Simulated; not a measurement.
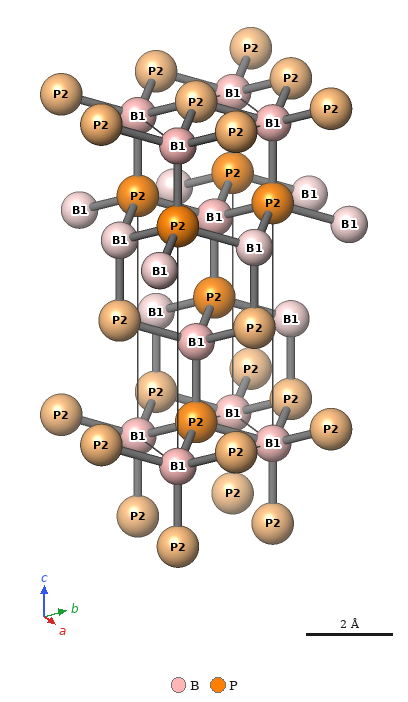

Fig. 1: The input geometry (ball-and-stick view of the cell 3 times as large as that of the calculation, set on its symmetry axes, seen slightly off an axis; neighbours outside the cell are drawn fainter; atoms are numbered from 1 in the order of the input). Near neighbours in the crystal (not all of them lie inside the picture): B has 4 P at 1.93 to 1.98 Å; P has 4 B at 1.93 to 1.98 Å.

Run report: BP, field-gradient calculation

The run: field-gradient calculation of BP (R3m, 2 atoms in the cell). Method and program: DFT, PBE, PAW with the program's default frozen-core files, scalar-relativistic, no spin polarisation.

The structure derives from an entry of the Crystallography Open Database. It belongs to a series of runs on one base structure; here: equal xy, yz and zx shear strains of -2 %, PAW files. Figures and captions count atoms from 1; the log counts them from 0 in places.

### Input file
```yaml
crystal:
  lattice:
    - [-0.04538, 2.24631, 2.24631]
    - [2.24631, -0.04538, 2.24631]
    - [2.24631, 2.24631, -0.04538]
  atoms:
    - { symbol: B, position: [0.0, 0.0, 0.0] }
    - { symbol: P, position: [0.75, 0.75, 0.75] }
kpoints:
  mp_grid: { grid: [15, 15, 15] }
scf:
  occupations: { method: fermi_dirac, width: 0.05 }
hamiltonian:
  xc: pbe
  pseudopotentials: { kind: paw }
output:
  forces: true
  stress: true
  eigenvalues: true
  efg: { contact_densities: true }
  write_density: true
  write_potential: true
  elf: true
  volumetric_format: npy
```

Run on 1 thread of Intel Xeon @ 2.90GHz (Ice Lake), 64 GiB of memory available, shared host.

Launched with:
```bash
dft run input.yaml --threads 1 --pin off --max-ram 3072MiB --backend cpu --events-out ev --progress --plain --runs-dir out
```

### Output
```
Engine: dft, x86_64-unknown-linux-gnu
Pseudopotentials: kind: paw
Pseudopotential: B, paw, valence charge 3, recommended cutoff 420 eV (normal), B.paw
Pseudopotential: P, paw, valence charge 5, recommended cutoff 420 eV (normal), P.paw
Functional definition: PBE
  parameter kappa = 0.804
  parameter beta = 0.06672455060314922
  exchange = pbe_x(kappa = kappa, mu = beta*pi^2/3)
  correlation = pbe_c(beta = beta)
Crystal: 2 atoms, lattice volume = 23.356 Å³
Basis set: ecut = 420 eV, 447 PW (Γ), exchange–correlation on 48×48×48 points (8 copies of the dense FFT grid, shifted against one another)
Bands: 8, of which v1, the nominal top of the filled ones, is band 4 counted from 1 (3 counted from 0)
Symmetry: 6 space group operations
Space group: R3m (ITA 160), of the structure as read, at distance tolerance 2.9e-5 Å
k-points: 344 of 3375 (time reversal used)
Non-local potential: B, projectors of the file, l = 0: 2, l = 1: 2, l = 2: 1
Non-local potential: P, projectors of the file, l = 0: 2, l = 1: 2, l = 2: 2
PAW form: soft (Blöchl's): semilocal exchange-correlation on the pseudo side does not see the compensation charge
PAW one-centre angular grid: B, 110 points (default); XC on 64 Gauss nodes
PAW one-centre angular grid: P, 110 points (default); XC on 64 Gauss nodes
Initial density: superposition of atomic densities (neutral atoms: chi_scale 0, normalization atom), corrected by the library's trained network
Initial wavefunctions: pseudopotential atomic-orbital guess
Functional: x = pbe(κ = 0.804, μ = 0.2195149727645171), c = pbe(β = 0.06672455060314922)
SCF iter   1: F=—  HF=-912.427939 eV  |F-HF|=—  |Δ(HF+E_count)|=         —  Δρ=1.61e-3  dr2=5.25e-4  ethr=1.77e-3  ⟨swp⟩=6.1  Hψ=25690  notcnv=0
preconditioner: auto → none  [insulator: Δε(μ)=1.177 eV  Ē_g=12.797 eV  σ=0.050 eV  W_gap=1.00  n_scr=0 (ndim 8)  ℏωp=21.7 eV  f_vac=0.000  D(μ)=0.00/eV (n_scr^D=0)  ε∞_Penn≈3.9]
SCF iter   2: F=—  HF=-912.428091 eV  |F-HF|=—  |Δ(HF+E_count)|=   1.53e-4  Δρ=8.84e-4  dr2=1.75e-4  ethr=6.56e-6  ⟨swp⟩=2.3  Hψ=6886  notcnv=0
SCF iter   3: F=—  HF=-912.428061 eV  |F-HF|=—  |Δ(HF+E_count)|=   3.03e-5  Δρ=4.15e-4  dr2=1.84e-5  ethr=2.19e-6  ⟨swp⟩=2.0  Hψ=3912  notcnv=0
SCF iter   4: F=—  HF=-912.428085 eV  |F-HF|=—  |Δ(HF+E_count)|=   2.42e-5  Δρ=1.24e-4  dr2=4.44e-6  ethr=2.31e-7  ⟨swp⟩=2.0  Hψ=4126  notcnv=0
SCF iter   5: F=—  HF=-912.428084 eV  |F-HF|=—  |Δ(HF+E_count)|=   1.03e-6  Δρ=3.48e-5  dr2=3.53e-7  ethr=5.55e-8  ⟨swp⟩=2.0  Hψ=3866  notcnv=0
SCF iter   6: F=-912.428084 eV  HF=-912.428084 eV  |F-HF|=1.79e-8  |Δ(HF+E_count)|=   8.99e-8  Δρ=9.27e-6  dr2=2.51e-8  ethr=1.25e-9  ⟨swp⟩=9.1  Hψ=19162  notcnv=0
SCF 1 converged in 6 iterations: F = -912.428084 eV  dr2 = 2.51e-8
  greatest PAW one-centre occupation: 0.774 electrons in one spin orbital (limit 2), on the P atom at site 1 (counted from 0), in its partial waves of l = 0
```

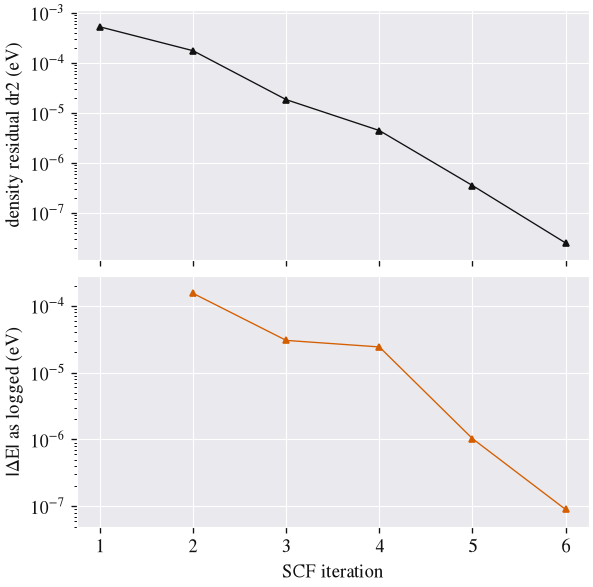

Fig. 2: Convergence of the self-consistent field: density residual dr2 and size of the energy change against the SCF iteration. The residual falls at every step.

```
SCF converged after 6 iterations
Free energy (F): -912.428084 eV
Harris-Foulkes:  -912.428084 eV  (|F-HF|=1.79e-8)
Internal energy: -912.428084 eV  (E = F + TS)
E sigma→0 (E₀):  -912.428084 eV
Entropy (-TS):   -0.000000 eV (-0.000 meV/atom)
Fermi energy:    9.857582 eV
--- Per-component energies (eV) ---
  E_band       = 22.203087
  E_kinetic    = 121.741712
  E_local      = -68.008900  (includes V_loc(G=0)·N_el)
  E_nonlocal   = 45.043638
  E_hartree    = 17.090821
  E_xc         = -94.869420
  E_vxc        = -100.544252  (∫ρ·V_xc dr)
  E_paw        = -647.967204  (= ΣΔE_a)
  E_vpaw       = -10.210988  (= ΣTr[D̂ρ^β])
  E_aug_tail   = 0.000000  (compensation charges beyond the density's cutoff)
  E_ewald      = -285.458731
  E_smearing   = -0.000000  (= −TS)
  E_closure    = 0.000000  (closes the sum)
  Σ components = -912.428084   (vs F -912.428084, Δ=0.00e0)
--- Forces (eV/Å), atoms counted from 1 ---
  atom   1  B      0.17168939     0.17168939     0.17168939
  atom   2  P     -0.17168958    -0.17168958    -0.17168958
  max |Σ_I F_I| component: 1.94e-7 eV/Å
--- Stress (GPa, compression-positive) ---
        1.395660       4.275553       4.275553
        4.275553       1.395660       4.275553
        4.275553       4.275553       1.395660
  P = ⅓ Tr σ = 1.3957 GPa (13.957 kbar)
--- PAW observables at the nuclei: V_zz in 10²¹ V/m², potentials from the cell's mean, atoms counted from 1 ---
  atom   1  B  V_zz =    -0.220060   η = 0.0000   by run symmetry: allowed
            electrostatic potential = -326.098869 V   contact ρ = 486.112179 e/Å³
  atom   2  P  V_zz =    -1.003971   η = 0.0000   by run symmetry: allowed
            electrostatic potential = -1495.547199 V   contact ρ = 16015.887941 e/Å³
--- Band table (eV; the first three rows and the last of 344) ---
  k-point 0: bands = ["-6.1944", "9.2478", "9.2478", "9.3029", "12.4679", "12.4679", "13.0264", "16.7164"]
  k-point 1: bands = ["-6.1156", "8.5727", "9.1125", "9.1625", "12.6575", "12.7664", "13.2391", "16.9322"]
  k-point 2: bands = ["-5.8803", "7.1534", "8.7975", "8.8435", "13.1031", "13.1569", "13.6820", "17.5430"]
  k-point 343: bands = ["-2.5551", "0.2885", "6.8687", "7.2133", "12.8768", "13.8752", "14.0770", "19.3869"]
```

### File rho_z.tsv
```
# z_ang	rho[e/angstrom^3]
# format = dft-planar-average/11
# lattice	-0.045380000	2.246310000	2.246310000
# lattice	2.246310000	-0.045380000	2.246310000
# lattice	2.246310000	2.246310000	-0.045380000
# sites	2
# site	5	0.000000000	0.000000000	0.000000000
# site	15	3.335430000	3.335430000	3.335430000
0.000000	4.533196e-1
0.132379	4.036311e-1
0.264757	3.554537e-1
0.397136	3.123156e-1
0.529514	2.751936e-1
0.661893	2.446855e-1
0.794272	2.218488e-1
0.926650	2.077862e-1
1.059029	2.029788e-1
1.191407	2.071630e-1
1.323786	2.194451e-1
1.456164	2.379788e-1
1.588543	2.597401e-1
1.720922	2.815668e-1
1.853300	3.023566e-1
1.985679	3.244871e-1
2.118057	3.523990e-1
2.250436	3.888529e-1
2.382815	4.320376e-1
2.515193	4.756673e-1
2.647572	5.110059e-1
2.779950	5.292484e-1
2.912329	5.244779e-1
3.044708	4.968738e-1
```

### File v_z.tsv
```
# z_ang	v_es[eV]	v_tot[eV]
# format = dft-planar-average/11
# xc	pbe
# density_cutoff_ev	1680
# datasets	B=:simpson_from_first_knot:soft	P=:simpson_from_first_knot:soft
# lattice	-0.045380000	2.246310000	2.246310000
# lattice	2.246310000	-0.045380000	2.246310000
# lattice	2.246310000	2.246310000	-0.045380000
# sites	2
# site	5	0.000000000	0.000000000	0.000000000
# site	15	3.335430000	3.335430000	3.335430000
0.000000	-2.217402e0	-1.452742e1
0.132379	-2.257226e-1	-1.204199e1
0.264757	1.837136e0	-9.373090e0
0.397136	3.944873e0	-6.635336e0
0.529514	6.037559e0	-3.964666e0
0.661893	7.883719e0	-1.617068e0
0.794272	9.223761e0	1.201608e-1
0.926650	9.953934e0	1.113338e0
1.059029	1.014887e1	1.429889e0
1.191407	9.922996e0	1.179021e0
1.323786	9.249688e0	3.387131e-1
1.456164	7.999867e0	-1.196863e0
1.588543	6.140529e0	-3.439790e0
1.720922	3.832676e0	-6.205848e0
1.853300	1.388275e0	-9.170743e0
1.985679	-8.761770e-1	-1.202835e1
2.118057	-2.722140e0	-1.450707e1
2.250436	-4.065729e0	-1.642778e1
2.382815	-5.028176e0	-1.783001e1
2.515193	-5.738850e0	-1.880170e1
2.647572	-6.145839e0	-1.928625e1
2.779950	-6.060610e0	-1.913825e1
2.912329	-5.337204e0	-1.825677e1
3.044708	-3.996354e0	-1.666668e1
```

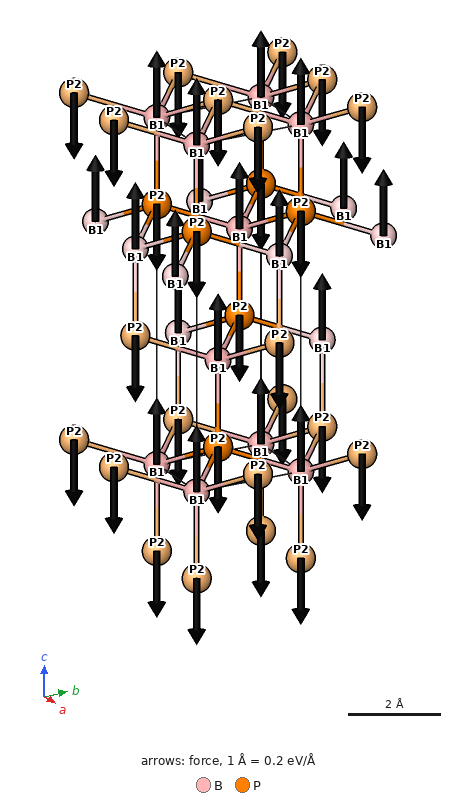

Fig. 3: Forces on the atoms as black arrows (ball-and-stick view of the cell 3 times as large as that of the calculation, set on its symmetry axes, seen slightly off an axis; neighbours outside the cell are drawn fainter; atoms are numbered from 1 in the order of the input). The largest act on P2 (0.30 eV/Å); B1 (0.30 eV/Å). The geometry is not a stationary point of this energy.

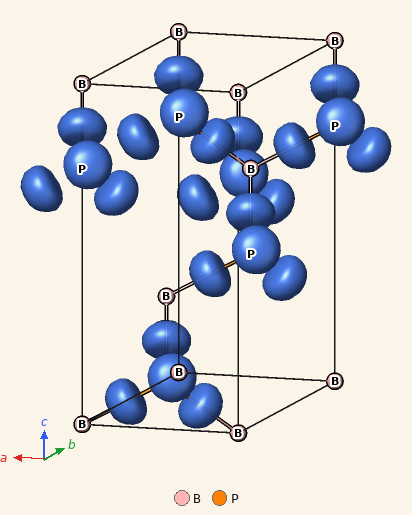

Fig. 4: Isosurface of the ELF at 0.85 (blue), seen at an oblique angle. Core shells and regions of very low density are left out. Sticks mark near contacts. The outline is the cell set on symmetry axes. Values along the shortest contacts: B–P (1.93 Å): the ELF peaks at about 1 between the atoms, as expected for localised, shared-pair bonding. B–P (1.98 Å): the ELF peaks at about 0.95 between the atoms, which marks localised, shared-pair bonding. Core electrons are frozen (PAW), so the fields are smoothed inside the atomic spheres.

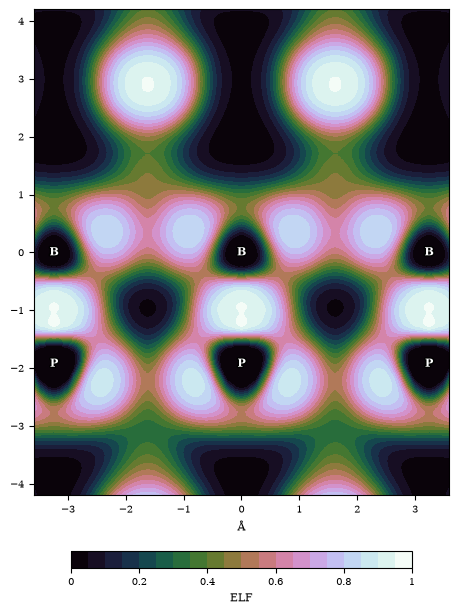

Fig. 5: Electron localisation function on the (100) plane of the conventional cell. B–P (1.93 Å): the ELF peaks at about 1 between the atoms (a shared electron pair).

### Results in brief

| quantity | value |
| --- | --- |
| outcome | converged |
| space group (tolerance 0.01 Å) | R3m (160) |
| electrons treated | 8 |
| free energy | −912.4281 eV |
| Fermi energy | 9.858 eV |
| pressure | 1.40 GPa |
| field gradient V_zz (10²¹ V/m²) | B −0.22, P −1.00 |
| largest force (length of the vector) | 0.297 eV/Å |
| wall time | 9.7 s |
| peak memory | 0.45 GiB |
